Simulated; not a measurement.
**Geometry relaxation, with input and output: BSiNH₅ (charge −1)**

The run: geometry relaxation of BSiNH₅, charge −1. Method and program: RKS PBE0-D4/def2-TZVPD.

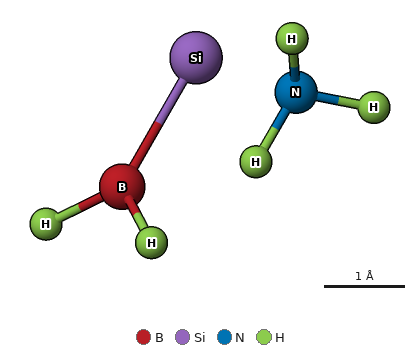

Figure 1. The starting structure (ball-and-stick view, seen at a tilt). Bond lengths as drawn: B–H 1.24 to 1.26 Å, B–Si 1.91 Å and H–N 1.02 to 1.04 Å.

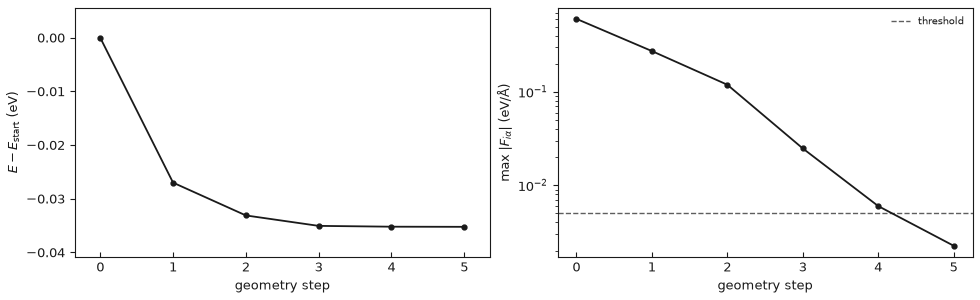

Figure 2. Progress of the relaxation, step by step (the first geometry is step 0 here and step 1 in the log).

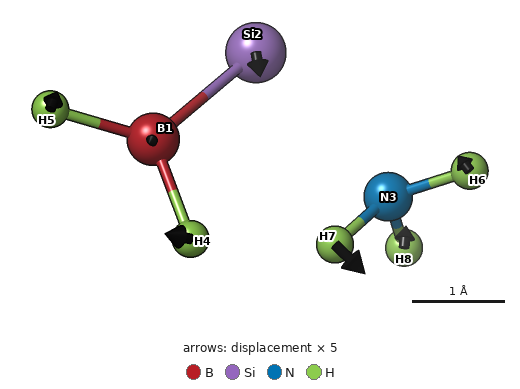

Figure 3. The starting structure with the displacements as black arrows, magnified 5 times (ball-and-stick view, seen at a tilt). The two geometries are laid on each other by the best rigid fit. The atom that moves furthest after the best rigid fit is H7 (0.096 Å). By element the largest moves are H 0.096 Å, Si 0.058 Å, B 0.019 Å, N 0.008 Å. Distances before and after: B1–H4 1.262 → 1.239 Å, B1–H5 1.237 → 1.216 Å, N3–H7 1.039 → 1.021 Å, N3–H6 1.024 → 1.011 Å. Over 5 geometry steps the energy falls by 0.035 eV. Largest force component: 0.6 eV/Å at the start, 0.0023 eV/Å at the end. (Atoms are counted from 1 in the order of the input.)

The input and output of the run follow.

## Input
```yaml
crystal:
  periodic: [false, false, false]
  atoms:
    - {symbol: B, position_ang: [-0.966044, 0.714484, -0.560886]}
    - {symbol: Si, position_ang: [0.786316, 1.079962, 0.096380]}
    - {symbol: N, position_ang: [0.932199, -1.004227, 0.628960]}
    - {symbol: H, position_ang: [-1.412916, -0.463302, -0.481898]}
    - {symbol: H, position_ang: [-1.754730, 1.515989, -1.076065]}
    - {symbol: H, position_ang: [1.034568, -1.193962, 1.629899]}
    - {symbol: H, position_ang: [-0.029006, -1.223740, 0.301175]}
    - {symbol: H, position_ang: [1.630223, -1.537813, 0.103357]}
basis:
  gaussian: {orbitals: def2-TZVPD}
total_charge: -1
hamiltonian: {xc: pbe0, dispersion: d4}
relax: {f_tol: 0.005, max_steps: 200}
```

Run as:
```bash
dft run in.yaml --threads 2 --pin off --events-out ev --progress --plain --max-ram 4352MiB
```

## Output
```
Functional definition: PBE0
  name "PBE0"
  cite "Adamo & Barone, J. Chem. Phys. 110, 6158 (1999) doi:10.1063/1.478522"
  cite "Perdew, Burke & Ernzerhof, Phys. Rev. Lett. 77, 3865 (1996) doi:10.1103/PhysRevLett.77.3865"
  parent pbe
  parameter a = 0.25
  parameter kappa = 0.804
  parameter beta = 0.06672455060314922
  exchange = (1 - a)*pbe_x(kappa = kappa, mu = beta*pi^2/3) + a*exact_x
  correlation = pbe_c(beta = beta)
895 factors; their error is unknown
mean field evaluation 1: about -10113.4735 eV, gradient 3.9e1 eV
mean field evaluation 2: about -10102.1462 eV, gradient 6.1e1 eV
mean field evaluation 4: about -10118.8420 eV, gradient 6.0e0 eV
mean field evaluation 8: about -10118.9333 eV, gradient 1.4e-1 eV
mean field evaluation 16: about -10118.9349 eV, gradient 2.2e-4 eV
mean field -10118.93486036 eV, -371.8639972577 hartree, gradient 1.3e-5 eV, S^2 0.000000; 0 other end points of the search recorded, 0 dependent functions left out
the calculation of the forces begins
reference -10118.93489909 eV, -371.8639986810 hartree; 16, 16 occupied and 146, 146 virtual orbitals, 895 factors
relax step   1: F+E_penalty+E_count = -10119.07387718 eV  Δ(F+E_penalty+E_count) = +0.000e0 eV  max|allowed force component| = 6.045e-1 eV/Å  Δτ_max = 0.0000 Å  (31 SCF iters, accepted)
these checks for a lower state are left out or cut short: starts, cluster_reference, orbital_swaps, neighbouring_geometries, increment
895 factors; their error is unknown
mean field -10118.96239464 eV, -371.8650091240 hartree, gradient 2.2e-5 eV, S^2 0.000000; 0 other end points of the search recorded, 0 dependent functions left out
the calculation of the forces begins
reference -10118.96243311 eV, -371.8650105377 hartree; 16, 16 occupied and 146, 146 virtual orbitals, 895 factors
relax step   2: F+E_penalty+E_count = -10119.10087087 eV  Δ(F+E_penalty+E_count) = -2.699e-2 eV  max|allowed force component| = 2.733e-1 eV/Å  Δτ_max = 0.0613 Å  (31 SCF iters, accepted)
these checks for a lower state are left out or cut short: starts, cluster_reference, orbital_swaps, neighbouring_geometries, increment
895 factors; their error is unknown
mean field evaluation 32: about -10118.9678 eV, gradient 1.8e-5 eV
mean field -10118.96783976 eV, -371.8652092284 hartree, gradient 1.8e-5 eV, S^2 0.000000; 0 other end points of the search recorded, 0 dependent functions left out
the calculation of the forces begins
reference -10118.96787797 eV, -371.8652106326 hartree; 16, 16 occupied and 146, 146 virtual orbitals, 895 factors
relax step   3: F+E_penalty+E_count = -10119.10697962 eV  Δ(F+E_penalty+E_count) = -6.109e-3 eV  max|allowed force component| = 1.192e-1 eV/Å  Δτ_max = 0.0373 Å  (33 SCF iters, accepted)
these checks for a lower state are left out or cut short: starts, cluster_reference, orbital_swaps, neighbouring_geometries, increment
895 factors; their error is unknown
mean field -10118.97006759 eV, -371.8652910997 hartree, gradient 1.8e-5 eV, S^2 0.000000; 0 other end points of the search recorded, 0 dependent functions left out
the calculation of the forces begins
reference -10118.97010580 eV, -371.8652925038 hartree; 16, 16 occupied and 146, 146 virtual orbitals, 895 factors
relax step   4: F+E_penalty+E_count = -10119.10892634 eV  Δ(F+E_penalty+E_count) = -1.947e-3 eV  max|allowed force component| = 2.480e-2 eV/Å  Δτ_max = 0.0164 Å  (34 SCF iters, accepted)
these checks for a lower state are left out or cut short: starts, cluster_reference, orbital_swaps, neighbouring_geometries, increment
895 factors; their error is unknown
mean field -10118.97022910 eV, -371.8652970350 hartree, gradient 1.8e-5 eV, S^2 0.000000; 0 other end points of the search recorded, 0 dependent functions left out
the calculation of the forces begins
reference -10118.97026729 eV, -371.8652984385 hartree; 16, 16 occupied and 146, 146 virtual orbitals, 895 factors
relax step   5: F+E_penalty+E_count = -10119.10907940 eV  Δ(F+E_penalty+E_count) = -1.531e-4 eV  max|allowed force component| = 5.988e-3 eV/Å  Δτ_max = 0.0060 Å  (35 SCF iters, accepted)
these checks for a lower state are left out or cut short: starts, cluster_reference, orbital_swaps, neighbouring_geometries, increment
895 factors; their error is unknown
mean field -10118.97025022 eV, -371.8652978113 hartree, gradient 1.8e-5 eV, S^2 0.000000; 0 other end points of the search recorded, 0 dependent functions left out
the calculation of the forces begins
reference -10118.97028840 eV, -371.8652992144 hartree; 16, 16 occupied and 146, 146 virtual orbitals, 895 factors
relax step   6: F+E_penalty+E_count = -10119.10910384 eV  Δ(F+E_penalty+E_count) = -2.444e-5 eV  max|allowed force component| = 2.251e-3 eV/Å  Δτ_max = 0.0041 Å  (35 SCF iters, accepted)
895 factors; their error is unknown
mean field evaluation 64: about -10118.8550 eV, gradient 6.9e0 eV
mean field -10118.97025022 eV, -371.8652978113 hartree, gradient 1.8e-5 eV, S^2 0.000000; 1 other end points of the search recorded, 0 dependent functions left out
the calculation of the forces begins
reference -10118.97028840 eV, -371.8652992144 hartree; 16, 16 occupied and 146, 146 virtual orbitals, 895 factors
Total energy: -10119.10914202 eV, -371.8704019908 hartree
Atom 0 at    -0.984081     0.710168    -0.564366 Å, force    -0.001283     0.002050     0.000319 eV/Å
Atom 1 at     0.765059     1.026246     0.088519 Å, force     0.002251    -0.000347     0.000090 eV/Å
Atom 2 at     0.926754    -1.007413     0.624669 Å, force    -0.000868     0.000361    -0.002242 eV/Å
Atom 3 at    -1.470081    -0.427438    -0.501979 Å, force     0.000049    -0.000710    -0.000418 eV/Å
Atom 4 at    -1.715408     1.544919    -1.061170 Å, force    -0.000008    -0.001363     0.000336 eV/Å
Atom 5 at     1.040608    -1.150992     1.618471 Å, force    -0.001257    -0.000344    -0.001429 eV/Å
Atom 6 at     0.003247    -1.312813     0.315639 Å, force     0.001376    -0.000369     0.001833 eV/Å
Atom 7 at     1.654511    -1.495287     0.121139 Å, force    -0.000260     0.000722     0.001511 eV/Å
Dipole moment:     0.538491    -1.333740     0.531096 e Å
```

## Trajectory as extended XYZ (Å, eV, eV/Å), 6 frames, from step=1 to step=6
```
8
Properties=species:S:1:pos:R:3:forces:R:3 step=1 energy=-10119.07388
B    -0.9660    0.7145   -0.5609   -0.1957  -0.0273  -0.0722
Si    0.7863    1.0800    0.0964   -0.1874  -0.2326  -0.0326
N     0.9322   -1.0042    0.6290   -0.1101  -0.3209   0.0344
H    -1.4129   -0.4633   -0.4819    0.0711   0.3636  -0.0513
H    -1.7547    1.5160   -1.0761    0.2827  -0.2666   0.1800
H     1.0346   -1.1940    1.6299   -0.0741   0.1164  -0.5558
H    -0.0290   -1.2237    0.3012    0.6045   0.0624   0.2195
H     1.6302   -1.5378    0.1034   -0.3910   0.3049   0.2781
8
Properties=species:S:1:pos:R:3:forces:R:3 step=2 energy=-10119.10087
B    -0.9835    0.7231   -0.5680   -0.0557  -0.1353   0.0067
Si    0.7688    1.0514    0.0900   -0.0586  -0.0730  -0.0107
N     0.9405   -1.0122    0.6331   -0.2030  -0.0773  -0.0779
H    -1.4597   -0.4294   -0.5024    0.0692   0.1371  -0.0018
H    -1.7438    1.5354   -1.0742    0.1278  -0.0543   0.0679
H     1.0484   -1.1811    1.6271   -0.0400   0.0586  -0.1450
H    -0.0010   -1.2759    0.3141    0.2733   0.0348   0.1068
H     1.6510   -1.5240    0.1212   -0.1131   0.1094   0.0539
8
Properties=species:S:1:pos:R:3:forces:R:3 step=3 energy=-10119.10698
B    -0.9728    0.7039   -0.5585   -0.0179   0.0322  -0.0147
Si    0.7726    1.0407    0.0901   -0.0018  -0.0806   0.0174
N     0.9201   -1.0019    0.6215    0.0367   0.0634  -0.0172
H    -1.4524   -0.4349   -0.4945   -0.0057  -0.0271   0.0041
H    -1.7127    1.5246   -1.0567   -0.0494   0.0656  -0.0353
H     1.0319   -1.1545    1.6116    0.0108  -0.0090   0.1192
H    -0.0054   -1.2943    0.3105   -0.0570  -0.0010  -0.0172
H     1.6393   -1.4963    0.1168    0.0843  -0.0434  -0.0563
8
Properties=species:S:1:pos:R:3:forces:R:3 step=4 energy=-10119.10893
B    -0.9820    0.7101   -0.5639   -0.0005  -0.0075   0.0032
Si    0.7661    1.0314    0.0892    0.0078  -0.0140   0.0056
N     0.9275   -1.0068    0.6255    0.0041   0.0222  -0.0124
H    -1.4657   -0.4280   -0.5011   -0.0001  -0.0127   0.0025
H    -1.7179    1.5388   -1.0617   -0.0051   0.0218  -0.0074
H     1.0402   -1.1562    1.6180   -0.0013   0.0047   0.0248
H     0.0020   -1.3028    0.3149   -0.0238  -0.0125  -0.0027
H     1.6503   -1.4991    0.1202    0.0188  -0.0020  -0.0137
8
Properties=species:S:1:pos:R:3:forces:R:3 step=5 energy=-10119.10908
B    -0.9836    0.7102   -0.5643   -0.0012  -0.0009   0.0008
Si    0.7652    1.0278    0.0890    0.0054  -0.0025   0.0017
N     0.9273   -1.0072    0.6251   -0.0009   0.0043  -0.0060
H    -1.4689   -0.4276   -0.5017   -0.0001  -0.0048   0.0005
H    -1.7163    1.5430   -1.0618    0.0000   0.0043  -0.0006
H     1.0409   -1.1532    1.6186   -0.0022   0.0020   0.0018
H     0.0028   -1.3087    0.3154   -0.0032  -0.0052   0.0025
H     1.6531   -1.4968    0.1206    0.0022   0.0028  -0.0007
8
Properties=species:S:1:pos:R:3:forces:R:3 step=6 energy=-10119.10910
B    -0.9841    0.7102   -0.5644   -0.0013   0.0021   0.0003
Si    0.7651    1.0262    0.0885    0.0023  -0.0003   0.0001
N     0.9268   -1.0074    0.6247   -0.0009   0.0004  -0.0022
H    -1.4701   -0.4274   -0.5020    0.0000  -0.0007  -0.0004
H    -1.7154    1.5449   -1.0612    0.0000  -0.0014   0.0003
H     1.0406   -1.1510    1.6185   -0.0013  -0.0003  -0.0014
H     0.0032   -1.3128    0.3156    0.0014  -0.0004   0.0018
H     1.6545   -1.4953    0.1211   -0.0003   0.0007   0.0015
```

## Results in brief

- outcome: converged
- total energy: −10119.1091 eV
- mean-field energy: −10118.9703 eV
- dispersion energy: −0.1389 eV
- SCF solution under orbital rotations: stable
- largest force (length of the vector) at the end: 0.002 eV/Å
- hardware: 2 threads of Arm Neoverse V1, 23 GiB of memory available, shared host
- wall time: 22 s (CPU time 40 s)
- peak memory: 0.29 GiB
